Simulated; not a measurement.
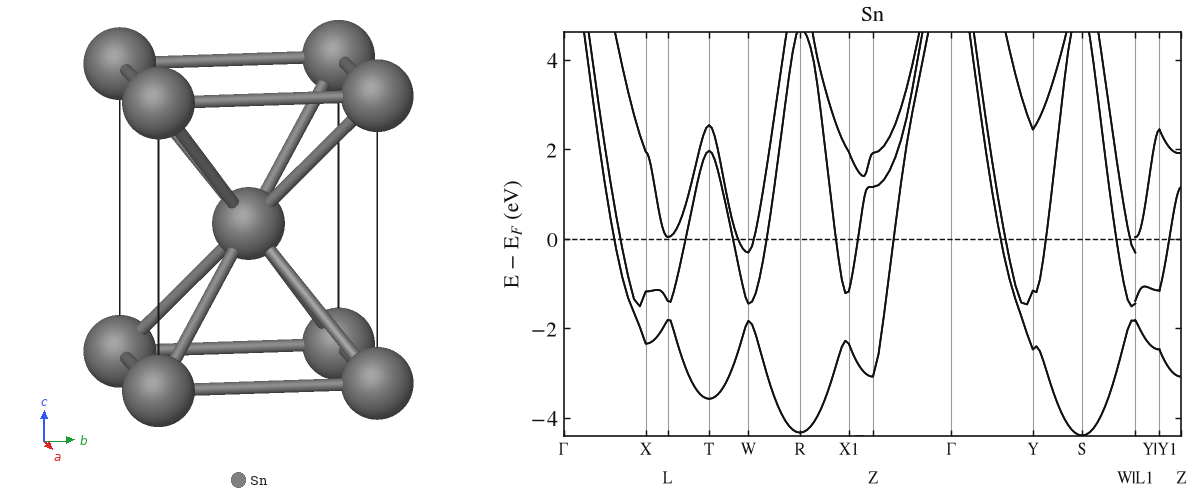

Band structure, beside the structure. Energies are counted from the Fermi level.

Calculation on Sn, space group Immm, 1 atom in the primitive cell; a = 3.41 Å, b = 3.41 Å, c = 3.41 Å, α = 119.08°, β = 117.16°, γ = 93.29°.

PBEsol, built-in PAW, spin-orbit coupling, no magnetisation, 11×11×11 k mesh, 420 eV cutoff, Fermi-Dirac smearing of 0.05 eV.

### Metal, semiconductor or insulator?

A metal: 6 spinor bands cross the Fermi level along this path (the two partners of a degenerate pair count as two).

### Which levels at Y lie nearest to the Fermi level?

At Y the nearest levels lie 1.16 eV below and 2.44 eV above the Fermi level.

The PAW data sets were made with another functional. The cell is at −4 GPa in this functional. This isn't the form of Sn at room conditions, which is tetragonal (white tin). In reduced coordinates of the cell that was run, X is (−0.386, 0.386, 0.386), L is (−0.28, 0.28, 0.492), T is (0, 0, 0.5), W is (0.25, 0.25, 0.25), R is (0, 0.5, 0), X1 is (0.386, 0.614, −0.386), Z is (0.5, 0.5, −0.5), Y is (0.394, −0.394, 0.394), S is (0.5, 0, 0), L1 is (0.28, −0.28, 0.508) and Y1 is (0.606, 0.394, −0.394).

Time and hardware: the PBEsol band structure with spin-orbit coupling behind this needed 22 s of wall time on 2 threads of Arm Neoverse V1, with a peak memory of 0.52 GiB. Launch command: `dft run input.yaml --threads 2 --pin off --max-ram 5632MiB --backend cpu --events-out ev --progress --plain --runs-dir out`. The host was shared, so the time is rough. The program was a development build.
